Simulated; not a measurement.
# C3H7NO: a spread of methods and bases, part 2 of 2

Gaussian basis; the settings change from run to run. The steps go on from the part before.

### 7 CAM-B3LYP/cc-pVDZ

Set apart from the defaults: charge +1, multiplicity 2, atoms shaken by 0.03 Å, density fitting with cc-pVTZ-jkfit, a grid of angular degree 23.

The input, in.yaml:

```yaml
crystal:
  periodic: [false, false, false]
  atoms:
    - {symbol: C, position_ang: [-1.532090, 0.500662, 0.378779]}
    - {symbol: N, position_ang: [-0.206974, 0.945601, 0.575812]}
    - {symbol: C, position_ang: [0.768354, 0.291253, 0.098548]}
    - {symbol: C, position_ang: [0.691557, -1.046356, -0.616077]}
    - {symbol: O, position_ang: [2.008301, 0.687873, 0.386374]}
    - {symbol: H, position_ang: [-2.242197, 1.165078, 0.771985]}
    - {symbol: H, position_ang: [-1.751617, 0.474907, -0.787413]}
    - {symbol: H, position_ang: [-1.754369, -0.512161, 0.750336]}
    - {symbol: H, position_ang: [0.189548, -1.824072, -0.023237]}
    - {symbol: H, position_ang: [1.743756, -1.386217, -0.902209]}
    - {symbol: H, position_ang: [0.107032, -0.858673, -1.553040]}
    - {symbol: H, position_ang: [1.977422, 1.488895, 0.911281]}
basis:
  gaussian: {orbitals: cc-pVDZ, fitting: {mean_field: cc-pVTZ-jkfit}, final_grid: {core_spheres: 8, valence_spheres: 7, degree: 23}}
total_charge: 1
magnetization: {spin_polarized: true, initial_magnetization: 1}
hamiltonian: {xc: {name: CAM-B3LYP}}
output: {forces: true}
```

Run with:

```console
$ dft run in.yaml --threads 4 --pin off --events-out ev --progress --plain --max-ram 10444MiB
```

Log, cut to the lines that bear on the results:

```text
Functional definition: CAM-B3LYP
  name "CAM-B3LYP"
  cite "Yanai, Tew & Handy, Chem. Phys. Lett. 393, 51 (2004) doi:10.1016/j.cplett.2004.06.011"
  cite "Iikura, Tsuneda, Yanai & Hirao, J. Chem. Phys. 115, 3540 (2001) doi:10.1063/1.1383587"
  cite "Becke, Phys. Rev. A 38, 3098 (1988) doi:10.1103/PhysRevA.38.3098"
  cite "Lee, Yang & Parr, Phys. Rev. B 37, 785 (1988) doi:10.1103/PhysRevB.37.785"
  cite "Vosko, Wilk & Nusair, Can. J. Phys. 58, 1200 (1980) doi:10.1139/p80-159"
[...]
  # Exact exchange under (alpha + beta erf(omega r))/r, Becke's under what is left of 1/r.
[...]
605 factors; integrals over basis functions are off by at most 9.2e-2 eV
605 factors; integrals over basis functions are off by at most 4.1e-7 eV
[...]
mean field -6749.53266004 eV, -248.0407502591 hartree, gradient 5.9e-6 eV, S^2 0.757620; 2 other end points of the search recorded, 0 dependent functions left out
[...]
Atom 2 at     0.768354     0.291253     0.098548 Å, force     4.345255    -2.393283     0.711907 eV/Å
Atom 3 at     0.691557    -1.046356    -0.616077 Å, force     1.009399     0.964957    -1.636616 eV/Å
Atom 4 at     2.008301     0.687873     0.386374 Å, force    -1.495981    -1.300787    -0.782064 eV/Å
Atom 5 at    -2.242197     1.165078     0.771985 Å, force    -1.214683     1.457558     0.624643 eV/Å
Atom 6 at    -1.751617     0.474907    -0.787413 Å, force     0.619246     0.274377     1.647657 eV/Å
Atom 7 at    -1.754369    -0.512161     0.750336 Å, force     0.212558    -0.073601     0.010128 eV/Å
Atom 8 at     0.189548    -1.824072    -0.023237 Å, force    -0.111093     0.263180     0.223416 eV/Å
Atom 9 at     1.743756    -1.386217    -0.902209 Å, force    -1.269210     0.509884     0.383931 eV/Å
Atom 10 at     0.107032    -0.858673    -1.553040 Å, force     0.318458    -0.487227     0.398143 eV/Å
Atom 11 at     1.977422     1.488895     0.911281 Å, force     0.122987     1.019398     0.599064 eV/Å
Dipole moment:    -0.321952    -0.003658     0.014234 e Å
```

Run time: 2.5 s. Hardware: 4 threads of Intel Xeon Platinum 8488C, shared host.

Largest force 5.012 eV/Å, ⟨S²⟩ 0.758.

### 8 rPW86-PBE/pcseg-2

Options: coordinates scaled by 0.92, D4 dispersion, high accuracy.

The input, in.yaml:

```yaml
crystal:
  periodic: [false, false, false]
  atoms:
    - {symbol: C, position_ang: [-1.411259, 0.455629, 0.303643]}
    - {symbol: N, position_ang: [-0.173426, 0.868990, 0.538822]}
    - {symbol: C, position_ang: [0.712090, 0.234929, 0.138611]}
    - {symbol: C, position_ang: [0.657100, -0.936569, -0.576649]}
    - {symbol: O, position_ang: [1.873811, 0.612230, 0.353003]}
    - {symbol: H, position_ang: [-2.059367, 1.102460, 0.713121]}
    - {symbol: H, position_ang: [-1.618182, 0.401090, -0.683299]}
    - {symbol: H, position_ang: [-1.596278, -0.453918, 0.701552]}
    - {symbol: H, position_ang: [0.171631, -1.640872, -0.048460]}
    - {symbol: H, position_ang: [1.575993, -1.265526, -0.797776]}
    - {symbol: H, position_ang: [0.141054, -0.797431, -1.428074]}
    - {symbol: H, position_ang: [1.797486, 1.368391, 0.816788]}
basis:
  gaussian: {orbitals: pcseg-2}
hamiltonian: {xc: {name: rPW86-PBE}, dispersion: d4}
accuracy: high
output: {forces: true}
```

The command is unchanged.

Log, cut to the lines that bear on the results:

```text
Functional definition: rPW86-PBE
  name "rPW86-PBE"
  cite "Murray, Lee & Langreth, J. Chem. Theory Comput. 5, 2754 (2009) doi:10.1021/ct900365q"
  cite "Perdew, Burke & Ernzerhof, Phys. Rev. Lett. 77, 3865 (1996) doi:10.1103/PhysRevLett.77.3865"
  parent pbe
[...]
4623 factors; integrals over basis functions are off by at most 2.0e-8 eV
[...]
mean field -6776.20861066 eV, -249.0210733626 hartree, gradient 1.6e-8 eV, S^2 0.000000; 0 other end points of the search recorded, 0 dependent functions left out
[...]
reference -6776.20862589 eV, -249.0210739223 hartree; 20, 20 occupied and 228, 228 virtual orbitals, 4623 factors
Total energy: -6776.45516331 eV, -249.0301340054 hartree
Atom 0 at    -1.411259     0.455629     0.303643 Å, force    -1.706580     0.121189     0.100830 eV/Å
Atom 1 at    -0.173426     0.868990     0.538822 Å, force    -3.983875     7.138848     4.420513 eV/Å
Atom 2 at     0.712090     0.234929     0.138611 Å, force     2.683216    -3.499731    -2.180092 eV/Å
Atom 3 at     0.657100    -0.936569    -0.576649 Å, force    -0.105178    -1.355697    -0.831851 eV/Å
Atom 4 at     1.873811     0.612230     0.353003 Å, force     8.181907    -1.808358    -1.222411 eV/Å
Atom 5 at    -2.059367     1.102460     0.713121 Å, force    -2.868708     2.339539     1.488942 eV/Å
Atom 6 at    -1.618182     0.401090    -0.683299 Å, force    -0.989420    -0.245678    -3.735871 eV/Å
Atom 7 at    -1.596278    -0.453918     0.701552 Å, force    -0.907066    -3.463185     1.476092 eV/Å
Atom 8 at     0.171631    -1.640872    -0.048460 Å, force    -1.859434    -2.822530     1.858999 eV/Å
Atom 9 at     1.575993    -1.265526    -0.797776 Å, force     3.466342    -1.415208    -0.940346 eV/Å
Atom 10 at     0.141054    -0.797431    -1.428074 Å, force    -1.973608     0.328974    -3.298890 eV/Å
Atom 11 at     1.797486     1.368391     0.816788 Å, force     0.062404     4.681836     2.864086 eV/Å
Dipole moment:    -0.066146    -0.208939    -0.126553 e Å
```

Wall time 17 s (4 threads of Intel Xeon Platinum 8488C, shared host); peak memory 1.9 GiB.

Largest force 9.294 eV/Å, dipole 1.22 D.

### 9 HSE06/aug-cc-pVDZ

Options: charge +1, multiplicity 2.

The input, in.yaml:

```yaml
crystal:
  periodic: [false, false, false]
  atoms:
    - {symbol: C, position_ang: [-1.533977, 0.495249, 0.330046]}
    - {symbol: N, position_ang: [-0.188506, 0.944554, 0.585676]}
    - {symbol: C, position_ang: [0.774011, 0.255357, 0.150664]}
    - {symbol: C, position_ang: [0.714239, -1.018010, -0.626793]}
    - {symbol: O, position_ang: [2.036751, 0.665467, 0.383699]}
    - {symbol: H, position_ang: [-2.238443, 1.198326, 0.775131]}
    - {symbol: H, position_ang: [-1.758893, 0.435968, -0.742717]}
    - {symbol: H, position_ang: [-1.735085, -0.493389, 0.762556]}
    - {symbol: H, position_ang: [0.186556, -1.783557, -0.052674]}
    - {symbol: H, position_ang: [1.713036, -1.375572, -0.867148]}
    - {symbol: H, position_ang: [0.153320, -0.866773, -1.552254]}
    - {symbol: H, position_ang: [1.953789, 1.487381, 0.887813]}
basis:
  gaussian: {orbitals: aug-cc-pVDZ}
total_charge: 1
magnetization: {spin_polarized: true, initial_magnetization: 1}
hamiltonian: {xc: {name: HSE06}}
```

Launched as before.

Log, cut to the lines that bear on the results:

```text
Functional definition: HSE06
  name "HSE06"
  cite "Heyd, Scuseria & Ernzerhof, J. Chem. Phys. 118, 8207 (2003) doi:10.1063/1.1564060"
  cite "Krukau, Vydrov, Izmaylov & Scuseria, J. Chem. Phys. 125, 224106 (2006) doi:10.1063/1.2404663"
  cite "Heyd & Scuseria, J. Chem. Phys. 120, 7274 (2004) doi:10.1063/1.1668634"
  cite "Ernzerhof & Perdew, J. Chem. Phys. 109, 3313 (1998) doi:10.1063/1.476928"
  cite "Perdew, Burke & Ernzerhof, Phys. Rev. Lett. 77, 3865 (1996) doi:10.1103/PhysRevLett.77.3865"
  parent pbe
[...]
  # The whole range is PBE's own exchange, as in plane waves. The composition of these papers is wPBEh.
[...]
1560 factors; their error is unknown
230 factors; integrals over basis functions are off by at most 3.6e-7 eV
[...]
mean field -6745.41379602 eV, -247.8893847980 hartree, gradient 9.3e-6 eV, S^2 0.757481; 2 other end points of the search recorded, 0 dependent functions left out
reference -6745.41385476 eV, -247.8893869566 hartree; 20, 19 occupied and 158, 159 virtual orbitals, 1560 factors
Total energy: -6745.41385476 eV, -247.8893869566 hartree
```

It took 9.5 s on 4 threads of Intel Xeon Platinum 8488C, shared host; peak memory 0.83 GiB.

⟨S²⟩ 0.757.

### 10 B97/6-31G

Set apart from the defaults: a point charge of 0.50 e beside it.

Changes to in.yaml since step 9:

```diff
@@ -16,5 +16,4 @@
 basis:
-  gaussian: {orbitals: aug-cc-pVDZ}
-total_charge: 1
-magnetization: {spin_polarized: true, initial_magnetization: 1}
-hamiltonian: {xc: {name: HSE06}}
+  gaussian: {orbitals: 6-31G, point_charges: [{charge: 0.50, position_ang: [5.667, -0.812, -0.178]}]}
+hamiltonian: {xc: {name: B97}}
+output: {forces: true}
```

Same command.

Log, cut to the lines that bear on the results:

```text
Functional definition: B97
  name "B97"
  cite "Becke, J. Chem. Phys. 107, 8554 (1997) doi:10.1063/1.475007"
[...]
      + integral(e_c_pw_opposite_spin*poly(b97_u_opposite, cos0, cos1, cos2))
812 factors; integrals over basis functions are off by at most 2.3e-4 eV
[...]
mean field -6757.50288294 eV, -248.3336505479 hartree, gradient 8.7e-6 eV, S^2 0.000000; 0 other end points of the search recorded, 0 dependent functions left out
[...]
reference -6757.50289825 eV, -248.3336511109 hartree; 20, 20 occupied and 39, 39 virtual orbitals, 812 factors
Total energy: -6757.50289825 eV, -248.3336511109 hartree
Atom 0 at    -1.533977     0.495249     0.330046 Å, force    -0.916492     0.031759     0.031783 eV/Å
Atom 1 at    -0.188506     0.944554     0.585676 Å, force    -0.368827     0.891625     0.554105 eV/Å
Atom 2 at     0.774011     0.255357     0.150664 Å, force    -0.252551    -1.215687    -0.747440 eV/Å
Atom 3 at     0.714239    -1.018010    -0.626793 Å, force    -0.007721    -0.217828    -0.127623 eV/Å
Atom 4 at     2.036751     0.665467     0.383699 Å, force     1.546188     0.149331     0.097392 eV/Å
Atom 5 at    -2.238443     1.198326     0.775131 Å, force    -0.089182     0.065809     0.041747 eV/Å
Atom 6 at    -1.758893     0.435968    -0.742717 Å, force    -0.048330    -0.008896    -0.146029 eV/Å
Atom 7 at    -1.735085    -0.493389     0.762556 Å, force    -0.046386    -0.136371     0.058542 eV/Å
Atom 8 at     0.186556    -1.783557    -0.052674 Å, force    -0.062024    -0.190824     0.058210 eV/Å
Atom 9 at     1.713036    -1.375572    -0.867148 Å, force     0.115776    -0.073803    -0.055885 eV/Å
Atom 10 at     0.153320    -0.866773    -1.552254 Å, force    -0.059557    -0.036720    -0.193664 eV/Å
Atom 11 at     1.953789     1.487381     0.887813 Å, force     0.258528     0.706105     0.415526 eV/Å
Dipole moment:    -0.329619    -0.206187    -0.125165 e Å
```

Run time: 1.6 s. Hardware: 4 threads of Intel Xeon Platinum 8488C, shared host.

Largest force 1.556 eV/Å, dipole 1.96 D.

### 11 All runs side by side

```
               level  charge  multiplicity               geometry  functions  energy (eV)     time
  revPBE/aug-pcseg-2      -1             2                relaxed        391    -6762.594  4.4 min
  PBEsol/def2-mTZVPP       0             1                 shaken        140    -6729.055    0.7 s
      PBE0-DH/STO-3G       0             1                 shaken         32    -6665.047    1.5 s
CAM-B3LYP/def2-TZVPP       0             1                relaxed        253    -6761.722    1.9 s
    PBE0-DH/def2-SVP       0             1                 shaken        105    -6748.279    3.8 s
   CAM-B3LYP/cc-pVDZ       1             2                 shaken        105    -6749.533    2.5 s
   rPW86-PBE/pcseg-2       0             1                 scaled        248    -6776.455     17 s
   HSE06/aug-cc-pVDZ       1             2                relaxed        178    -6745.414    9.5 s
           B97/6-31G       0             1  relaxed, point charge         59    -6757.503    1.6 s
```

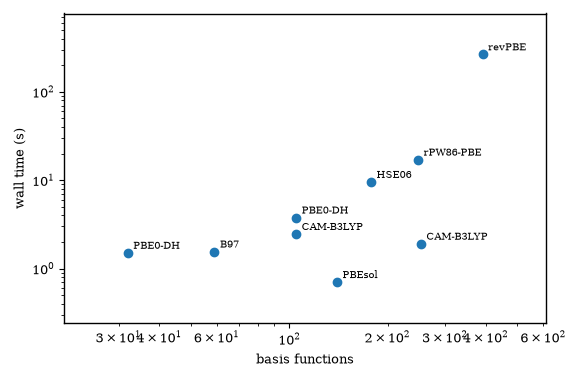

Wall time against the number of basis functions (shared host).

### 12 What came out

The summary covers parts 1 to 2.

| quantity | value |
| --- | --- |
| runs | 9 |
| quickest | PBEsol/def2-mTZVPP, 0.7 s |
| slowest | revPBE/aug-pcseg-2, 4.4 min |

What this shows: The runs differ in state or geometry as well as level, so their energies can't be set against each other. revPBE/aug-pcseg-2 took 378 times as long as PBEsol/def2-mTZVPP. The jobs differ in tasks and options as well as level.
